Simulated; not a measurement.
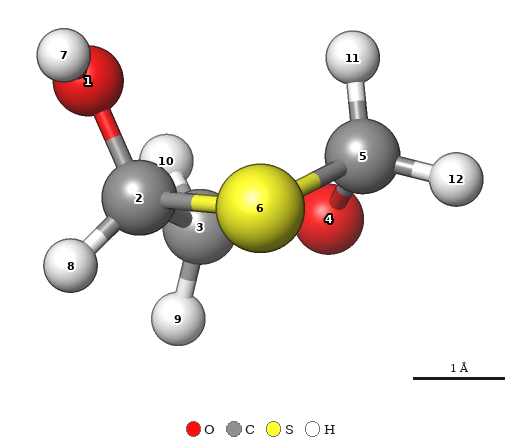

**Figure 1.** The structure as given in the input (ball-and-stick view, seen at a tilt; atoms are numbered from 1 in the order of the input).

**Molecular dynamics, with input and output: C₃H₆O₂S**

The run: molecular dynamics of C₃H₆O₂S. Method and program: RKS r2SCAN-d3bjatm/6-31G*.

The geometry comes from this level: PBE0-D4/def2-TZVP. Figures and captions count atoms from 1; the log counts them from 0 in places.

The input
```yaml
crystal:
  periodic: [false, false, false]
  atoms:
    - {symbol: O, position_ang: [-0.171790, 1.794034, 0.306915]}
    - {symbol: C, position_ang: [-0.527904, 0.490125, 0.694334]}
    - {symbol: C, position_ang: [-0.956728, -0.266436, -0.567178]}
    - {symbol: O, position_ang: [0.038666, -1.190482, -0.966354]}
    - {symbol: C, position_ang: [1.255276, -0.910399, -0.350824]}
    - {symbol: S, position_ang: [0.850325, -0.470865, 1.365516]}
    - {symbol: H, position_ang: [0.259250, 2.221470, 1.052771]}
    - {symbol: H, position_ang: [-1.322209, 0.502062, 1.447448]}
    - {symbol: H, position_ang: [-1.874903, -0.831325, -0.397046]}
    - {symbol: H, position_ang: [-1.126313, 0.477012, -1.353171]}
    - {symbol: H, position_ang: [1.772320, -0.068226, -0.824994]}
    - {symbol: H, position_ang: [1.880812, -1.802169, -0.373315]}
basis:
  gaussian: {orbitals: "6-31G*"}
hamiltonian: {xc: {name: r2SCAN}, dispersion: d3bjatm}
md: {timestep: 0.5 fs, n_steps: 30, ensemble: nvt_langevin, temperature: 500, initial_velocities: maxwell_boltzmann, friction: 0.01, seed: 81}
```

Run as:
```bash
dft run in.yaml --threads 4 --pin off --events-out ev --progress --plain --max-ram 10444MiB
```

What the program printed
```
Functional definition: r2SCAN
  name "r2SCAN"
  cite "Furness, Kaplan, Ning, Perdew & Sun, J. Phys. Chem. Lett. 11, 8208 (2020) doi:10.1021/acs.jpclett.0c02405"
  cite "Furness, Kaplan, Ning, Perdew & Sun, J. Phys. Chem. Lett. 11, 9248 (2020) doi:10.1021/acs.jpclett.0c03077"
  parent r2scan
  parameter k0 = 0.174
  parameter k1 = 0.065
  parameter a1 = 4.9479
  exchange = r2scan_x(k0 = k0, k1 = k1, a1 = a1)
  correlation = r2scan_c
1245 factors; their error is unknown
mean field evaluation 1: about -18126.1591 eV, gradient 5.5e1 eV
mean field evaluation 2: about -18114.9868 eV, gradient 9.2e1 eV
mean field evaluation 4: about -18132.2027 eV, gradient 4.1e0 eV
mean field evaluation 8: about -18132.1476 eV, gradient 4.0e-1 eV
mean field evaluation 16: about -18132.1479 eV, gradient 1.4e-4 eV
mean field -18132.14789363 eV, -666.3441446796 hartree, gradient 1.2e-5 eV, S^2 0.000000; 0 other end points of the search recorded, 0 dependent functions left out
the calculation of the forces begins
reference -18132.14790084 eV, -666.3441449447 hartree; 28, 28 occupied and 78, 78 virtual orbitals, 1245 factors
md step     0: t =     0.00 fs  T =   458.3 K  F+E_penalty+E_count = -18132.22669318 eV  E_kin = 0.710930 eV  (31 SCF iters)
these checks for a lower state are left out or cut short: starts, cluster_reference, orbital_swaps, neighbouring_geometries, increment
1245 factors; their error is unknown
mean field -18132.12435755 eV, -666.3432797446 hartree, gradient 2.4e-5 eV, S^2 0.000000; 0 other end points of the search recorded, 0 dependent functions left out
the calculation of the forces begins
reference -18132.12436477 eV, -666.3432800102 hartree; 28, 28 occupied and 78, 78 virtual orbitals, 1245 factors
md step     1: t =     0.50 fs  T =   434.7 K  F+E_penalty+E_count = -18132.20311720 eV  E_kin = 0.674202 eV  (31 SCF iters)
[... from here on the SCF iterations and repeated set-up lines of each step are left out, up to the last step ...]
md step     2: t =     1.00 fs  T =   385.1 K  F+E_penalty+E_count = -18132.15617729 eV  E_kin = 0.597286 eV  (31 SCF iters)
md step     3: t =     1.50 fs  T =   356.6 K  F+E_penalty+E_count = -18132.10650580 eV  E_kin = 0.553169 eV  (31 SCF iters)
md step     4: t =     2.00 fs  T =   331.9 K  F+E_penalty+E_count = -18132.07412202 eV  E_kin = 0.514894 eV  (31 SCF iters)
md step     5: t =     2.50 fs  T =   333.6 K  F+E_penalty+E_count = -18132.06139107 eV  E_kin = 0.517404 eV  (31 SCF iters)
md step     6: t =     3.00 fs  T =   329.0 K  F+E_penalty+E_count = -18132.05048733 eV  E_kin = 0.510257 eV  (30 SCF iters)
md step     7: t =     3.50 fs  T =   301.7 K  F+E_penalty+E_count = -18132.02778881 eV  E_kin = 0.467909 eV  (31 SCF iters)
md step     8: t =     4.00 fs  T =   264.9 K  F+E_penalty+E_count = -18131.99012396 eV  E_kin = 0.410925 eV  (31 SCF iters)
md step     9: t =     4.50 fs  T =   222.8 K  F+E_penalty+E_count = -18131.94369988 eV  E_kin = 0.345659 eV  (32 SCF iters)
md step    10: t =     5.00 fs  T =   189.7 K  F+E_penalty+E_count = -18131.89700945 eV  E_kin = 0.294300 eV  (31 SCF iters)
md step    11: t =     5.50 fs  T =   156.3 K  F+E_penalty+E_count = -18131.85803302 eV  E_kin = 0.242425 eV  (32 SCF iters)
md step    12: t =     6.00 fs  T =   136.2 K  F+E_penalty+E_count = -18131.83480225 eV  E_kin = 0.211232 eV  (31 SCF iters)
md step    13: t =     6.50 fs  T =   157.9 K  F+E_penalty+E_count = -18131.83272039 eV  E_kin = 0.244930 eV  (31 SCF iters)
md step    14: t =     7.00 fs  T =   188.8 K  F+E_penalty+E_count = -18131.84573372 eV  E_kin = 0.292881 eV  (31 SCF iters)
md step    15: t =     7.50 fs  T =   203.5 K  F+E_penalty+E_count = -18131.86323306 eV  E_kin = 0.315652 eV  (31 SCF iters)
md step    16: t =     8.00 fs  T =   219.2 K  F+E_penalty+E_count = -18131.88108208 eV  E_kin = 0.339943 eV  (31 SCF iters)
md step    17: t =     8.50 fs  T =   228.4 K  F+E_penalty+E_count = -18131.89597009 eV  E_kin = 0.354315 eV  (31 SCF iters)
md step    18: t =     9.00 fs  T =   239.9 K  F+E_penalty+E_count = -18131.90557130 eV  E_kin = 0.372080 eV  (32 SCF iters)
md step    19: t =     9.50 fs  T =   227.8 K  F+E_penalty+E_count = -18131.90973148 eV  E_kin = 0.353276 eV  (50 SCF iters)
md step    20: t =    10.00 fs  T =   231.5 K  F+E_penalty+E_count = -18131.91756720 eV  E_kin = 0.359023 eV  (32 SCF iters)
md step    21: t =    10.50 fs  T =   252.2 K  F+E_penalty+E_count = -18131.93863057 eV  E_kin = 0.391190 eV  (32 SCF iters)
md step    22: t =    11.00 fs  T =   283.3 K  F+E_penalty+E_count = -18131.96832563 eV  E_kin = 0.439361 eV  (32 SCF iters)
md step    23: t =    11.50 fs  T =   304.8 K  F+E_penalty+E_count = -18131.99537235 eV  E_kin = 0.472848 eV  (32 SCF iters)
md step    24: t =    12.00 fs  T =   304.1 K  F+E_penalty+E_count = -18132.01067554 eV  E_kin = 0.471667 eV  (32 SCF iters)
md step    25: t =    12.50 fs  T =   300.0 K  F+E_penalty+E_count = -18132.01059827 eV  E_kin = 0.465281 eV  (32 SCF iters)
md step    26: t =    13.00 fs  T =   284.6 K  F+E_penalty+E_count = -18131.99862139 eV  E_kin = 0.441450 eV  (32 SCF iters)
md step    27: t =    13.50 fs  T =   252.6 K  F+E_penalty+E_count = -18131.98219592 eV  E_kin = 0.391823 eV  (32 SCF iters)
md step    28: t =    14.00 fs  T =   252.7 K  F+E_penalty+E_count = -18131.96884321 eV  E_kin = 0.391972 eV  (32 SCF iters)
md step    29: t =    14.50 fs  T =   247.9 K  F+E_penalty+E_count = -18131.96573660 eV  E_kin = 0.384566 eV  (32 SCF iters)
these checks for a lower state are left out or cut short: starts, cluster_reference, orbital_swaps, neighbouring_geometries, increment
1245 factors; their error is unknown
mean field -18131.89575904 eV, -666.3348789044 hartree, gradient 8.0e-6 eV, S^2 0.000000; 0 other end points of the search recorded, 0 dependent functions left out
the calculation of the forces begins
reference -18131.89576637 eV, -666.3348791737 hartree; 28, 28 occupied and 78, 78 virtual orbitals, 1245 factors
1245 factors; their error is unknown
mean field evaluation 256: about -18131.9889 eV, gradient 2.6e-4 eV
mean field -18131.89575904 eV, -666.3348789044 hartree, gradient 8.1e-6 eV, S^2 0.000000; 1 other end points of the search recorded, 0 dependent functions left out
the calculation of the forces begins
reference -18131.89576637 eV, -666.3348791737 hartree; 28, 28 occupied and 78, 78 virtual orbitals, 1245 factors
md step    30: t =    15.00 fs  T =   258.9 K  F+E_penalty+E_count = -18131.97407111 eV  E_kin = 0.401546 eV  (51 SCF iters)
```

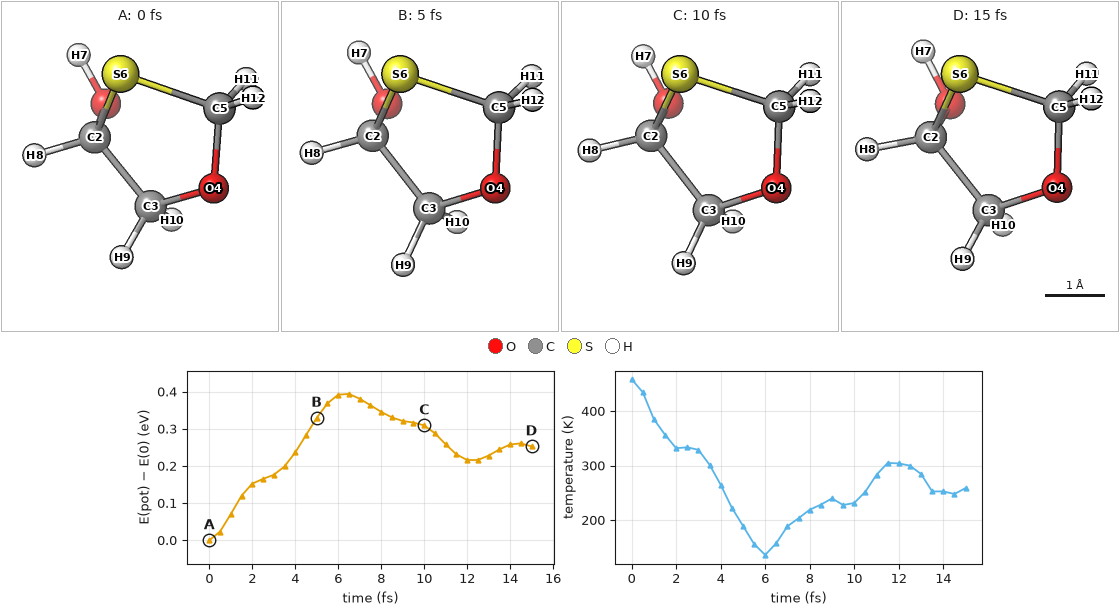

**Figure 2.** Frames of the molecular dynamics (ball-and-stick, seen at a tilt) above the curves, on which the letters mark them. The trajectory kept here has 31 frames over 15 fs. The temperature starts at 458 K, ranges from 136 to 458 K and averages 256 K over the second half. The potential energy ends 0.253 eV above its first value. After an unweighted best fit of the last frame on the first, the root-mean-square displacement is 0.11 Å, and H9 has moved furthest (0.20 Å).

```
Total energy: -18131.97407844 eV, -666.3377570892 hartree
Atom 0 at    -0.200138     1.771048     0.290293 Å, force     0.604636     0.863004     1.263731 eV/Å
Atom 1 at    -0.598124     0.497491     0.769569 Å, force     0.112769    -0.537034    -0.620332 eV/Å
Atom 2 at    -1.047820    -0.320864    -0.543176 Å, force     0.075625     1.146988     0.470757 eV/Å
Atom 3 at     0.056775    -1.094777    -1.047629 Å, force    -0.105170     0.480117     0.437380 eV/Å
Atom 4 at     1.268987    -0.842002    -0.347727 Å, force    -0.407812    -0.241060    -0.315716 eV/Å
Atom 5 at     0.837632    -0.476491     1.380022 Å, force    -0.169540    -0.054056     0.499690 eV/Å
Atom 6 at     0.266760     2.271221     1.044065 Å, force    -0.920088    -1.111488    -1.340322 eV/Å
Atom 7 at    -1.348113     0.576497     1.599559 Å, force     0.295270    -0.270587    -0.689472 eV/Å
Atom 8 at    -1.857464    -1.068666    -0.332579 Å, force     0.363564     0.929598    -0.198386 eV/Å
Atom 9 at    -1.337876     0.531116    -1.261601 Å, force     0.149806    -1.468710     0.653021 eV/Å
Atom 10 at     1.825578    -0.004394    -0.775791 Å, force     0.000419     0.200177    -0.134067 eV/Å
Atom 11 at     1.869629    -1.757495    -0.385289 Å, force     0.000523     0.063051    -0.026285 eV/Å
Dipole moment:    -0.060163     0.224471     0.176832 e Å
```

Trajectory as extended XYZ (Å, eV, eV/Å), 8 of the 31 frames kept, from step=0 to step=30
```
12
Properties=species:S:1:pos:R:3:forces:R:3 step=0 time_fs=0.0 energy=-18132.22669 temperature=458.3
O    -0.1718    1.7940    0.3069   -0.0896   0.0956  -0.6136
C    -0.5279    0.4901    0.6943   -0.2001   0.1491   0.1729
C    -0.9567   -0.2664   -0.5672   -0.1568   0.1382  -0.1121
O     0.0387   -1.1905   -0.9664   -0.0740  -0.4266  -0.2756
C     1.2553   -0.9104   -0.3508    0.2231   0.0513  -0.1704
S     0.8503   -0.4709    1.3655    0.2798  -0.1731   0.6983
H     0.2592    2.2215    1.0528    0.1625   0.1379   0.3839
H    -1.3222    0.5021    1.4474   -0.1424  -0.0155   0.1379
H    -1.8749   -0.8313   -0.3970   -0.1089  -0.0958   0.0068
H    -1.1263    0.4770   -1.3532   -0.0270   0.1180  -0.0939
H     1.7723   -0.0682   -0.8250    0.0789   0.1484  -0.0825
H     1.8808   -1.8022   -0.3733    0.0544  -0.1274  -0.0517
12
Properties=species:S:1:pos:R:3:forces:R:3 step=4 time_fs=2.0 energy=-18132.07412 temperature=331.9
O    -0.1693    1.7874    0.3106   -1.2001  -0.9380  -2.6023
C    -0.5288    0.5020    0.7127   -0.9280  -0.5488  -0.0135
C    -0.9689   -0.2892   -0.5565    0.0609   1.4570  -1.2038
O     0.0460   -1.1776   -0.9836   -0.0836  -0.5726   0.1681
C     1.2602   -0.8940   -0.3520    0.2491  -0.5307  -0.2323
S     0.8486   -0.4746    1.3672    0.3542  -0.1116   0.5730
H     0.2310    2.2168    1.0179    1.2858   1.3504   2.3582
H    -1.3347    0.5108    1.4821    0.2966   0.0027  -0.2735
H    -1.9207   -0.8103   -0.4603    0.0382  -0.4412   0.3877
H    -1.1143    0.4354   -1.4029    0.0099  -0.0394   0.7936
H     1.8145   -0.0900   -0.8413   -0.0504   0.4515  -0.0440
H     1.8793   -1.7953   -0.3870   -0.0326  -0.0793   0.0887
12
Properties=species:S:1:pos:R:3:forces:R:3 step=9 time_fs=4.5 energy=-18131.94370 temperature=222.8
O    -0.1728    1.7773    0.3089    0.6355   1.3911   0.3693
C    -0.5310    0.5120    0.7330   -1.0563  -1.2621  -0.4713
C    -0.9885   -0.3120   -0.5493    0.0799   1.7756  -1.3054
O     0.0528   -1.1617   -1.0028   -0.0614  -0.6595   0.6000
C     1.2645   -0.8730   -0.3495    0.3978  -0.6988  -0.6622
S     0.8477   -0.4773    1.3699    0.3976  -0.0694   0.4479
H     0.2641    2.2695    1.0592   -0.5686  -0.7555  -0.8073
H    -1.3229    0.5146    1.5056    0.1078   0.0438  -0.1173
H    -1.9773   -0.8085   -0.5102    0.6472  -0.4360   0.6480
H    -1.1018    0.3812   -1.4168   -0.1927   0.4453   0.8187
H     1.8602   -0.0927   -0.8631   -0.4288   0.2605   0.2708
H     1.8605   -1.7910   -0.3974    0.0421  -0.0350   0.2088
12
Properties=species:S:1:pos:R:3:forces:R:3 step=13 time_fs=6.5 energy=-18131.83272 temperature=157.9
O    -0.1772    1.7734    0.3074    0.9460   1.8608   0.9027
C    -0.5389    0.5168    0.7491   -0.4602  -1.5648  -1.2642
C    -1.0041   -0.3210   -0.5470    0.4805   1.3983  -0.4801
O     0.0555   -1.1500   -1.0123    0.0276  -0.6055   0.7417
C     1.2689   -0.8616   -0.3481    0.2033  -0.6690  -0.7467
S     0.8471   -0.4803    1.3719    0.3364  -0.0166   0.4442
H     0.2678    2.2926    1.0640   -0.9191  -1.2147  -1.3658
H    -1.3060    0.5210    1.5109   -0.4815   0.0655   0.4484
H    -1.9855   -0.8315   -0.5129    0.6435  -0.4275   0.6853
H    -1.1026    0.3537   -1.3906   -0.4325   1.1049   0.1172
H     1.8781   -0.0795   -0.8551   -0.5402   0.1126   0.3165
H     1.8430   -1.7903   -0.3960    0.1963  -0.0441   0.2007
12
Properties=species:S:1:pos:R:3:forces:R:3 step=17 time_fs=8.5 energy=-18131.89597 temperature=228.4
O    -0.1800    1.7753    0.3073   -0.2303   0.3254  -0.7597
C    -0.5527    0.5172    0.7615    0.0183  -1.5453  -1.7932
C    -1.0208   -0.3273   -0.5490    1.1362   1.1614   0.3671
O     0.0557   -1.1376   -1.0225    0.1069  -0.4119   0.7828
C     1.2732   -0.8526   -0.3485   -0.3870  -0.6381  -0.5364
S     0.8461   -0.4821    1.3744    0.1848   0.0703   0.4178
H     0.2416    2.2690    1.0167    0.1589   0.0555   0.4448
H    -1.3057    0.5333    1.5240   -0.7130   0.0588   0.6539
H    -1.9649   -0.8771   -0.4901    0.2617  -0.4304   0.5814
H    -1.1242    0.3608   -1.3574   -0.6171   1.3425  -0.4107
H     1.8759   -0.0686   -0.8364   -0.3447   0.2424   0.1330
H     1.8260   -1.7846   -0.3857    0.4253  -0.2306   0.1193
12
Properties=species:S:1:pos:R:3:forces:R:3 step=21 time_fs=10.5 energy=-18131.93863 temperature=252.2
O    -0.1838    1.7763    0.3059   -1.3281  -1.0797  -2.3050
C    -0.5665    0.5155    0.7657   -0.5045  -1.3320  -0.9201
C    -1.0334   -0.3287   -0.5478    1.4311   1.5064   0.2816
O     0.0555   -1.1241   -1.0318    0.1133  -0.0949   0.7570
C     1.2751   -0.8452   -0.3492   -0.6823  -0.7499  -0.3510
S     0.8444   -0.4812    1.3758    0.0488   0.1007   0.4239
H     0.2254    2.2508    0.9850    1.1559   1.2055   2.0869
H    -1.3312    0.5500    1.5699    0.1531  -0.0374  -0.3382
H    -1.9282   -0.9366   -0.4495   -0.0614  -0.2596   0.4017
H    -1.1647    0.4106   -1.3323   -0.6097   0.5412  -0.0331
H     1.8649   -0.0515   -0.8153   -0.1350   0.3492  -0.0514
H     1.8243   -1.7810   -0.3795    0.4189  -0.1495   0.0477
12
Properties=species:S:1:pos:R:3:forces:R:3 step=26 time_fs=13.0 energy=-18131.99862 temperature=284.6
O    -0.1926    1.7720    0.2969    0.1400   0.5379   0.3141
C    -0.5834    0.5068    0.7663   -0.7635  -0.8598   0.0206
C    -1.0426   -0.3272   -0.5463    0.7814   1.7747   0.0539
O     0.0559   -1.1066   -1.0413    0.0730   0.2814   0.5994
C     1.2732   -0.8405   -0.3476   -0.3989  -0.5670  -0.4231
S     0.8407   -0.4778    1.3771   -0.0735   0.0198   0.4841
H     0.2540    2.2742    1.0232   -0.4250  -0.6411  -0.5037
H    -1.3582    0.5683    1.6195    0.8549  -0.2248  -1.2678
H    -1.8835   -1.0184   -0.3837    0.0814   0.3735   0.0728
H    -1.2540    0.4939   -1.3030   -0.2253  -0.9650   0.6905
H     1.8523   -0.0207   -0.7935   -0.1662   0.1270  -0.0470
H     1.8473   -1.7739   -0.3814    0.1218   0.1435   0.0062
12
Properties=species:S:1:pos:R:3:forces:R:3 step=30 time_fs=15.0 energy=-18131.97407 temperature=258.9
O    -0.2001    1.7710    0.2903    0.6046   0.8630   1.2637
C    -0.5981    0.4975    0.7696    0.1128  -0.5370  -0.6203
C    -1.0478   -0.3209   -0.5432    0.0756   1.1470   0.4708
O     0.0568   -1.0948   -1.0476   -0.1052   0.4801   0.4374
C     1.2690   -0.8420   -0.3477   -0.4078  -0.2411  -0.3157
S     0.8376   -0.4765    1.3800   -0.1695  -0.0541   0.4997
H     0.2668    2.2712    1.0441   -0.9201  -1.1115  -1.3403
H    -1.3481    0.5765    1.5996    0.2953  -0.2706  -0.6895
H    -1.8575   -1.0687   -0.3326    0.3636   0.9296  -0.1984
H    -1.3379    0.5311   -1.2616    0.1498  -1.4687   0.6530
H     1.8256   -0.0044   -0.7758    0.0004   0.2002  -0.1341
H     1.8696   -1.7575   -0.3853    0.0005   0.0631  -0.0263
```

Results in brief

```tsv
quantity	value
outcome	finished
mean temperature over the second half	256 K
trajectory	30 steps, 15 fs
ensemble	nvt_langevin
temperature in the input	500 K
time step	0.5 fs
potential energy (last step)	−18131.9741 eV
mean-field energy (last step)	−18131.8958 eV
dispersion energy (last step)	−0.0783 eV
SCF solution under orbital rotations (last step)	stable
largest force (length of the vector) (last step)	1.969 eV/Å
dipole moment (last step)	1.40 D
hardware	4 threads of Intel Xeon, 15 GiB of memory available, shared host
wall time	37 s (CPU time 2.3 min)
peak memory	0.2 GiB
```

Remarks

So short a trajectory is not equilibrated. The logged temperature at the start can lie below the typed one, since it is counted over all degrees of freedom. The temperature stays far from the 500 K of the thermostat over the second half: the run isn't equilibrated.
